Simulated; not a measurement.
**YRh: a line through a two-coordinate scan**

How does the energy of YRh (Pm-3m, No. 221; 2 atoms in the cell) vary with equal normal strain along x, y and z, at amplitude of mode 5 (138 cm⁻¹) = −0.091 Å?

Computed with an electronic-structure code (DFT PBE, scalar-relativistic, plane waves, PAW, unless a step's input says otherwise).

9 further runs of the same task are left out: 9 set aside as unsound or not needed.

## (1) The system as given

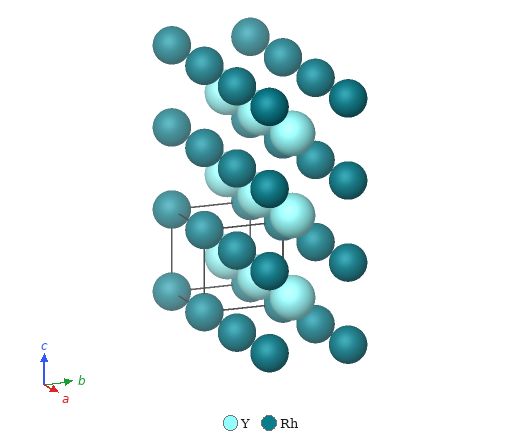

The starting structure, seen slightly off an axis (yttrium teal, rhodium blue). 3×1×3 cells are drawn. Atoms on the faces are drawn again on the opposite ones.

Structure file:

```cif
data_structure
_symmetry_space_group_name_H-M 'Pm-3m'
_symmetry_Int_Tables_number 221
_cell_length_a 3.4339
_cell_length_b 3.4339
_cell_length_c 3.4339
_cell_angle_alpha 90.000
_cell_angle_beta 90.000
_cell_angle_gamma 90.000
_cell_volume 40.49
loop_
_atom_site_label
_atom_site_type_symbol
_atom_site_symmetry_multiplicity
_atom_site_Wyckoff_symbol
_atom_site_fract_x
_atom_site_fract_y
_atom_site_fract_z
_atom_site_occupancy
Y1 Y 1 b 0.50000 0.50000 0.50000 1
Rh1 Rh 1 a 0.00000 0.00000 0.00000 1
```

It is the result of an earlier relaxation at this level (volume 20.25 Å³/atom; gap on the mesh: none (metal)).

## (2) Plan of the line

The energy is mapped over a normal mode and a strain (zone-centre modes of the cell shown) (x along [1 0 0], y along [0 1 0], z along [0 0 1] of the conventional cell).

- amplitude of mode 5 (138 cm⁻¹), largest displacement in the unstrained cell: 11 values from −0.227 to 0.227 Å
- equal normal strain along x, y and z: 7 values from −2.50 to 2.50 %

Nothing else is relaxed (the pattern is fixed in fractional coordinates). Energies count from the relaxed high-symmetry cell. Points are written as (first, second).

The modes come from a phonon run on the reference cell, made beforehand.

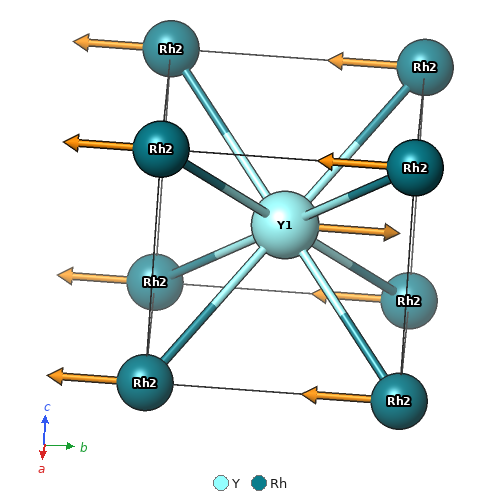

The reference structure; orange arrows give the pattern of the mode.

The patterns, per unit of each coordinate (Å):

```
atom     x1      y1     z1
  Y1  0.000   1.000  0.000
 Rh2  0.000  -0.864  0.000
```

## (3) Grid point (−0.091 Å, −2.50 %)

File input.yaml:

```yaml
crystal:
  lattice:
    - [3.3480885569, 0.0, 0.0]
    - [0.0, 3.3480885569, 0.0]
    - [0.0, 0.0, 3.3480885569]
  atoms:
    - { symbol: "Y", position: [0.5, 0.4735580471, 0.5] }
    - { symbol: Rh, position: [0.0, 0.0228446888, 0.0] }
basis:
  ecutwfc: 420
kpoints:
  mp_grid: { grid: [14, 14, 14] }
hamiltonian:
  xc: pbe
scf:
  occupations: { method: gaussian, width: 0.15 }
output:
  forces: true
  stress: true
  eigenvalues: true
```

Run with:

```console
$ dft run input.yaml --threads 1 --pin off --max-ram 2048MiB --backend cpu --events-out ev --progress --plain --runs-dir out
```

Standard output, cut to the lines that bear on the results:

```text
Warning: RAYON_NUM_THREADS=1 ignored (pool sized by the plan → 1); use --threads N
[...]
Pseudopotentials: kind: paw
Pseudopotential: Y, paw, valence charge 11, recommended cutoff 420 eV (normal), Y.paw
Pseudopotential: Rh, paw, valence charge 17, recommended cutoff 420 eV (normal), Rh.paw
Functional definition: PBE
[...]
Crystal: 2 atoms, lattice volume = 37.531 Å³
Basis set: ecut = 420 eV, 739 PW (Γ), exchange–correlation on 48×48×48 points (8 copies of the dense FFT grid, shifted against one another)
Bands: 18, of which v1, the nominal top of the filled ones, is band 14 counted from 1 (13 counted from 0)
Symmetry: 8 space group operations
Space group: P4mm (ITA 99), of the structure as read, at distance tolerance 3.3e-5 Å
k-points: 288 of 2744 (time reversal used)
[...]
SCF iter   1: F=—  HF=-10253.077888 eV  |F-HF|=—  |Δ(HF+E_count)|=         —  Δρ=1.45e-3  dr2=7.49e-4  ethr=1.77e-3  ⟨swp⟩=4.1  Hψ=20957  notcnv=0
[...]
SCF iter   6: F=-10253.079361 eV  HF=-10253.079361 eV  |F-HF|=1.46e-9  |Δ(HF+E_count)|=   6.24e-8  Δρ=3.66e-6  dr2=3.72e-9  ethr=2.52e-10  ⟨swp⟩=2.1  Hψ=17588  notcnv=0
[...]
SCF converged after 6 iterations
Free energy (F): -10253.079361 eV
[...]
E sigma→0 (E₀):  -10253.072451 eV
Entropy (-TS):   -0.013820 eV (-6.910 meV/atom)
Fermi energy:    16.662976 eV
[...]
--- Forces (eV/Å), atoms counted from 1 ---
  atom   1  Y     -0.00000000     0.76460734     0.00000000
  atom   2  Rh    -0.00000000    -0.76464102     0.00000000
[...]
--- Stress (GPa, compression-positive) ---
       10.945603       0.000000       0.000000
       -0.000000       9.696626       0.000000
        0.000000       0.000000      10.945603
  P = ⅓ Tr σ = 10.5293 GPa (105.293 kbar)
--- Band table (eV; the first three rows and the last of 288) ---
  k-point 0: bands = ["-61.4434", "-29.3656", "-29.3656", "-29.3578", "-25.3503", "-5.1658", "-5.1575", "-5.1575", "10.6668", "12.4031", "12.5052", "14.8002", "14.8853", "14.8853", "18.7610", "19.0225", "22.7697", "22.7697"]
[...]
```

Run time: 12 s. Hardware: 1 thread of Arm Neoverse V2, shared host; peak memory 0.47 GiB.

That is 146 meV from the zero.

## (4) Grid point (−0.091 Å, −1.67 %)

input.yaml, as its differences from that of step 3:

```diff
@@ -2,5 +2,5 @@
   lattice:
-    - [3.3480885569, 0.0, 0.0]
-    - [0.0, 3.3480885569, 0.0]
-    - [0.0, 0.0, 3.3480885569]
+    - [3.3765902338, 0.0, 0.0]
+    - [0.0, 3.3765902338, 0.0]
+    - [0.0, 0.0, 3.3765902338]
   atoms:
@@ -20 +20,5 @@
   eigenvalues: true
+  write_density: true
+  write_potential: true
+  elf: true
+  volumetric_format: npy
```

Run with:

```console
$ dft run input.yaml --threads 1 --pin off --max-ram 2048MiB --backend cpu --events-out ev --progress --plain --runs-dir out
```

Standard output, cut to the lines that bear on the results:

```text
[...]
SCF converged after 6 iterations
Free energy (F): -10253.131680 eV
[...]
E sigma→0 (E₀):  -10253.124492 eV
Entropy (-TS):   -0.014376 eV (-7.188 meV/atom)
Fermi energy:    16.156355 eV
[...]
--- Forces (eV/Å), atoms counted from 1 ---
  atom   1  Y      0.00000000     0.69946740     0.00000000
  atom   2  Rh    -0.00000000    -0.69950863     0.00000000
[...]
--- Stress (GPa, compression-positive) ---
        7.253181      -0.000000       0.000000
       -0.000000       6.172782       0.000000
        0.000000       0.000000       7.253181
  P = ⅓ Tr σ = 6.8930 GPa (68.930 kbar)
--- Band table (eV; the first three rows and the last of 288) ---
  k-point 0: bands = ["-61.8904", "-29.8097", "-29.8097", "-29.8024", "-25.8967", "-5.7210", "-5.7124", "-5.7124", "10.2398", "12.0631", "12.1610", "14.3682", "14.4498", "14.4498", "18.2362", "18.4903", "22.1368", "22.1368"]
[...]
```

Run time: 19 s. Hardware: 1 thread of Arm Neoverse V2, shared host; peak memory 0.46 GiB.

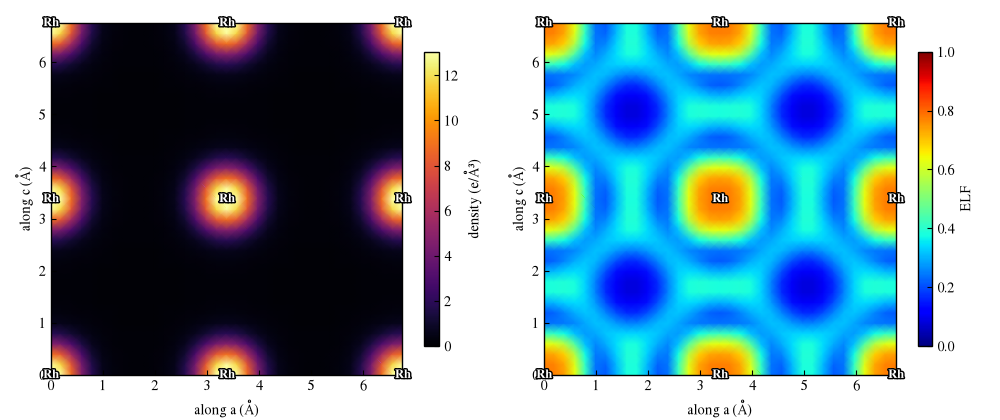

Density (left) and ELF (right) in a lattice plane of the grid's cell (edges 3.38 and 3.38 Å, at 0.023 of the third edge), which holds Rh. Only atoms in the plane are labelled; the density scale stops at 13.04 e/Å³. Both are smooth fields of the valence electrons: close to the nuclei they are not physical.

On the map this point reads 94 meV.

## (5) Grid point (−0.091 Å, 0.00 %)

File input.yaml:

```yaml
crystal:
  lattice:
    - [3.4339369814, 0.0, 0.0]
    - [0.0, 3.4339369814, 0.0]
    - [0.0, 0.0, 3.4339369814]
  atoms:
    - { symbol: "Y", position: [0.5, 0.4735580471, 0.5] }
    - { symbol: Rh, position: [0.0, 0.0228446888, 0.0] }
basis:
  ecutwfc: 420
kpoints:
  mp_grid: { grid: [14, 14, 14] }
hamiltonian:
  xc: pbe
scf:
  occupations: { method: gaussian, width: 0.15 }
output:
  forces: true
  stress: true
  eigenvalues: true
```

Run with:

```console
$ dft run input.yaml --threads 1 --pin off --max-ram 2048MiB --backend cpu --events-out ev --progress --plain --runs-dir out
```

Standard output, cut to the lines that bear on the results:

```text
[...]
SCF converged after 6 iterations
Free energy (F): -10253.177324 eV
[...]
E sigma→0 (E₀):  -10253.169596 eV
Entropy (-TS):   -0.015456 eV (-7.728 meV/atom)
Fermi energy:    15.189239 eV
[...]
--- Forces (eV/Å), atoms counted from 1 ---
  atom   1  Y     -0.00000000     0.57615838     0.00000000
  atom   2  Rh    -0.00000000    -0.57633657     0.00000000
[...]
--- Stress (GPa, compression-positive) ---
        0.968108       0.000000       0.000000
        0.000000       0.187266       0.000000
        0.000000       0.000000       0.968108
  P = ⅓ Tr σ = 0.7078 GPa (7.078 kbar)
--- Band table (eV; the first three rows and the last of 288) ---
  k-point 0: bands = ["-62.7453", "-30.6595", "-30.6595", "-30.6529", "-26.9586", "-6.7965", "-6.7872", "-6.7872", "9.4327", "11.4083", "11.4983", "13.5405", "13.6154", "13.6154", "17.2270", "17.4669", "20.9181", "20.9181"]
[...]
```

Wall time 12 s (1 thread of Arm Neoverse V2, shared host); peak memory 0.48 GiB.

That is 48 meV from the zero.

## (6) The run at (−0.091 Å, 0.83 %)

input.yaml, as its differences from that of step 5:

```diff
@@ -2,5 +2,5 @@
   lattice:
-    - [3.4339369814, 0.0, 0.0]
-    - [0.0, 3.4339369814, 0.0]
-    - [0.0, 0.0, 3.4339369814]
+    - [3.4624386583, 0.0, 0.0]
+    - [0.0, 3.4624386583, 0.0]
+    - [0.0, 0.0, 3.4624386583]
   atoms:
```

Run with:

```console
$ dft run input.yaml --threads 1 --pin off --max-ram 2048MiB --backend cpu --events-out ev --progress --plain --runs-dir out
```

Standard output, cut to the lines that bear on the results:

```text
Warning: RAYON_NUM_THREADS=1 ignored (pool sized by the plan → 1); use --threads N
[...]
Pseudopotentials: kind: paw
Pseudopotential: Y, paw, valence charge 11, recommended cutoff 420 eV (normal), Y.paw
Pseudopotential: Rh, paw, valence charge 17, recommended cutoff 420 eV (normal), Rh.paw
Functional definition: PBE
[...]
Crystal: 2 atoms, lattice volume = 41.509 Å³
Basis set: ecut = 420 eV, 799 PW (Γ), exchange–correlation on 48×48×48 points (8 copies of the dense FFT grid, shifted against one another)
Bands: 18, of which v1, the nominal top of the filled ones, is band 14 counted from 1 (13 counted from 0)
Symmetry: 8 space group operations
Space group: P4mm (ITA 99), of the structure as read, at distance tolerance 3.5e-5 Å
k-points: 288 of 2744 (time reversal used)
[...]
SCF iter   1: F=—  HF=-10253.172202 eV  |F-HF|=—  |Δ(HF+E_count)|=         —  Δρ=2.19e-3  dr2=2.57e-3  ethr=1.77e-3  ⟨swp⟩=4.1  Hψ=20877  notcnv=0
[...]
SCF iter   6: F=-10253.173440 eV  HF=-10253.173440 eV  |F-HF|=1.76e-8  |Δ(HF+E_count)|=   5.13e-8  Δρ=6.70e-6  dr2=2.69e-8  ethr=3.57e-10  ⟨swp⟩=4.0  Hψ=16371  notcnv=0
[...]
SCF converged after 6 iterations
Free energy (F): -10253.173440 eV
[...]
E sigma→0 (E₀):  -10253.165471 eV
Entropy (-TS):   -0.015938 eV (-7.969 meV/atom)
Fermi energy:    14.733140 eV
[...]
--- Forces (eV/Å), atoms counted from 1 ---
  atom   1  Y     -0.00000000     0.51875563     0.00000000
  atom   2  Rh    -0.00000000    -0.51893881     0.00000000
[...]
--- Stress (GPa, compression-positive) ---
       -1.656941       0.000000       0.000000
       -0.000000      -2.306909       0.000000
        0.000000       0.000000      -1.656941
  P = ⅓ Tr σ = -1.8736 GPa (-18.736 kbar)
--- Band table (eV; the first three rows and the last of 288) ---
  k-point 0: bands = ["-63.1490", "-31.0611", "-31.0611", "-31.0548", "-27.4681", "-7.3110", "-7.3015", "-7.3015", "9.0557", "11.0968", "11.1832", "13.1486", "13.2205", "13.2205", "16.7476", "16.9807", "20.3384", "20.3384"]
[...]
```

Run time: 12 s. Hardware: 1 thread of Arm Neoverse V2, shared host; peak memory 0.48 GiB.

Energy on the map's scale: 52 meV.

## (7) The run at (−0.091 Å, 1.67 %)

input.yaml, as its differences from that of step 6:

```diff
@@ -2,5 +2,5 @@
   lattice:
-    - [3.4624386583, 0.0, 0.0]
-    - [0.0, 3.4624386583, 0.0]
-    - [0.0, 0.0, 3.4624386583]
+    - [3.491283729, 0.0, 0.0]
+    - [0.0, 3.491283729, 0.0]
+    - [0.0, 0.0, 3.491283729]
   atoms:
```

Run with:

```console
$ dft run input.yaml --threads 1 --pin off --max-ram 2048MiB --backend cpu --events-out ev --progress --plain --runs-dir out
```

Standard output, cut to the lines that bear on the results:

```text
Warning: RAYON_NUM_THREADS=1 ignored (pool sized by the plan → 1); use --threads N
[...]
Pseudopotentials: kind: paw
Pseudopotential: Y, paw, valence charge 11, recommended cutoff 420 eV (normal), Y.paw
Pseudopotential: Rh, paw, valence charge 17, recommended cutoff 420 eV (normal), Rh.paw
Functional definition: PBE
[...]
Crystal: 2 atoms, lattice volume = 42.555 Å³
Basis set: ecut = 420 eV, 847 PW (Γ), exchange–correlation on 48×48×48 points (8 copies of the dense FFT grid, shifted against one another)
Bands: 18, of which v1, the nominal top of the filled ones, is band 14 counted from 1 (13 counted from 0)
Symmetry: 8 space group operations
Space group: P4mm (ITA 99), of the structure as read, at distance tolerance 3.5e-5 Å
k-points: 288 of 2744 (time reversal used)
[...]
SCF iter   1: F=—  HF=-10253.152179 eV  |F-HF|=—  |Δ(HF+E_count)|=         —  Δρ=2.09e-3  dr2=2.34e-3  ethr=1.77e-3  ⟨swp⟩=4.1  Hψ=20869  notcnv=0
[...]
SCF iter   6: F=-10253.153456 eV  HF=-10253.153456 eV  |F-HF|=1.46e-8  |Δ(HF+E_count)|=   4.58e-8  Δρ=6.20e-6  dr2=2.26e-8  ethr=3.57e-10  ⟨swp⟩=4.0  Hψ=16406  notcnv=0
[...]
SCF converged after 6 iterations
Free energy (F): -10253.153456 eV
[...]
E sigma→0 (E₀):  -10253.145268 eV
Entropy (-TS):   -0.016376 eV (-8.188 meV/atom)
Fermi energy:    14.287231 eV
[...]
--- Forces (eV/Å), atoms counted from 1 ---
  atom   1  Y      0.00000000     0.46323942     0.00000000
  atom   2  Rh    -0.00000000    -0.46340380     0.00000000
[...]
--- Stress (GPa, compression-positive) ---
       -4.019709       0.000000       0.000000
        0.000000      -4.548236       0.000000
        0.000000       0.000000      -4.019709
  P = ⅓ Tr σ = -4.1959 GPa (-41.959 kbar)
--- Band table (eV; the first three rows and the last of 288) ---
  k-point 0: bands = ["-63.5441", "-31.4542", "-31.4542", "-31.4483", "-27.9718", "-7.8189", "-7.8090", "-7.8090", "8.6894", "10.7905", "10.8735", "12.7645", "12.8335", "12.8335", "16.2766", "16.5029", "19.7683", "19.7683"]
[...]
```

It took 13 s on 1 thread of Arm Neoverse V2, shared host; peak memory 0.49 GiB.

On the map this point reads 72 meV.

## (8) The run at (−0.091 Å, 2.50 %)

input.yaml, as its differences from that of step 7:

```diff
@@ -2,5 +2,5 @@
   lattice:
-    - [3.491283729, 0.0, 0.0]
-    - [0.0, 3.491283729, 0.0]
-    - [0.0, 0.0, 3.491283729]
+    - [3.5197854059, 0.0, 0.0]
+    - [0.0, 3.5197854059, 0.0]
+    - [0.0, 0.0, 3.5197854059]
   atoms:
```

Run with:

```console
$ dft run input.yaml --threads 1 --pin off --max-ram 2048MiB --backend cpu --events-out ev --progress --plain --runs-dir out
```

Standard output, cut to the lines that bear on the results:

```text
Warning: RAYON_NUM_THREADS=1 ignored (pool sized by the plan → 1); use --threads N
[...]
Pseudopotentials: kind: paw
Pseudopotential: Y, paw, valence charge 11, recommended cutoff 420 eV (normal), Y.paw
Pseudopotential: Rh, paw, valence charge 17, recommended cutoff 420 eV (normal), Rh.paw
Functional definition: PBE
[...]
Crystal: 2 atoms, lattice volume = 43.606 Å³
Basis set: ecut = 420 eV, 847 PW (Γ), exchange–correlation on 48×48×48 points (8 copies of the dense FFT grid, shifted against one another)
Bands: 18, of which v1, the nominal top of the filled ones, is band 14 counted from 1 (13 counted from 0)
Symmetry: 8 space group operations
Space group: P4mm (ITA 99), of the structure as read, at distance tolerance 3.5e-5 Å
k-points: 288 of 2744 (time reversal used)
[...]
SCF iter   1: F=—  HF=-10253.117744 eV  |F-HF|=—  |Δ(HF+E_count)|=         —  Δρ=1.83e-3  dr2=1.71e-3  ethr=1.77e-3  ⟨swp⟩=4.0  Hψ=20837  notcnv=0
[...]
SCF iter   6: F=-10253.119114 eV  HF=-10253.119114 eV  |F-HF|=2.18e-11  |Δ(HF+E_count)|=   1.02e-8  Δρ=5.00e-6  dr2=3.93e-9  ethr=3.12e-10  ⟨swp⟩=2.2  Hψ=19257  notcnv=0
[...]
SCF converged after 6 iterations
Free energy (F): -10253.119114 eV
[...]
E sigma→0 (E₀):  -10253.110733 eV
Entropy (-TS):   -0.016762 eV (-8.381 meV/atom)
Fermi energy:    13.861446 eV
[...]
--- Forces (eV/Å), atoms counted from 1 ---
  atom   1  Y     -0.00000000     0.41096679     0.00000000
  atom   2  Rh    -0.00000000    -0.41091943     0.00000000
[...]
--- Stress (GPa, compression-positive) ---
       -6.090581       0.000000       0.000000
       -0.000000      -6.509273       0.000000
        0.000000       0.000000      -6.090581
  P = ⅓ Tr σ = -6.2301 GPa (-62.301 kbar)
--- Band table (eV; the first three rows and the last of 288) ---
  k-point 0: bands = ["-63.9217", "-31.8301", "-31.8301", "-31.8244", "-28.4580", "-8.3082", "-8.2981", "-8.2981", "8.3416", "10.4965", "10.5762", "12.3969", "12.4632", "12.4632", "15.8248", "16.0446", "19.2210", "19.2210"]
[...]
```

It took 14 s on 1 thread of Arm Neoverse V2, shared host; peak memory 0.49 GiB.

That is 107 meV from the zero.

## (9) What came out

| equal normal strain along x, y and z (%) | step | energy (meV) | slope (meV per %) | pressure (GPa) | largest force on an atom (eV/Å) |
| --- | --- | --- | --- | --- | --- |
| −2.50 | 3 | 146 | −76 | 10.5 | 0.77 |
| −1.67 | 4 | 94 | −51 | 6.9 | 0.70 |
| −0.83 | – | 62 | −27 | 3.6 | 0.64 |
| 0.00 | 5 | 48 | −5 | 0.7 | 0.58 |
| 0.83 | 6 | 52 | 14 | −1.9 | 0.52 |
| 1.67 | 7 | 72 | 33 | −4.2 | 0.46 |
| 2.50 | 8 | 107 | 50 | −6.2 | 0.41 |

Energies count from the relaxed high-symmetry cell. Rows without a step come from runs not printed here or follow by symmetry. Slopes come from the forces (and the stress, where the cell changes), not from differences of energies.

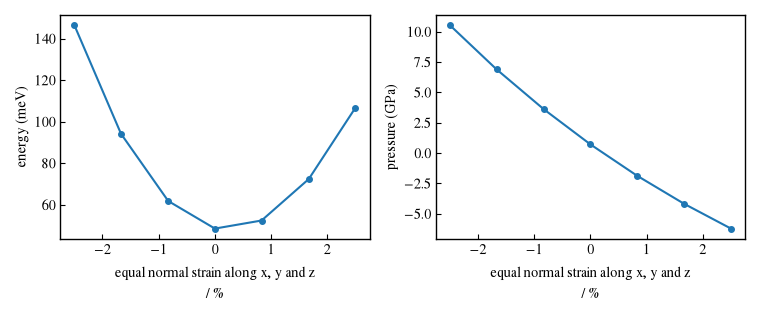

Energy and pressure along the line.

The lowest point of the line is at 0.00 %, 48 meV from the zero. Energies and slopes round the minimum, fitted together, put the minimum at 0.220 %, with a curvature of about 24 meV per %². The highest point computed, at −2.50 %, lies 98 meV above the lowest. This is one cut through a surface in two coordinates; the map's lowest point lies off it. With the other coordinates free, the energies away from the reference would be the same or lower.
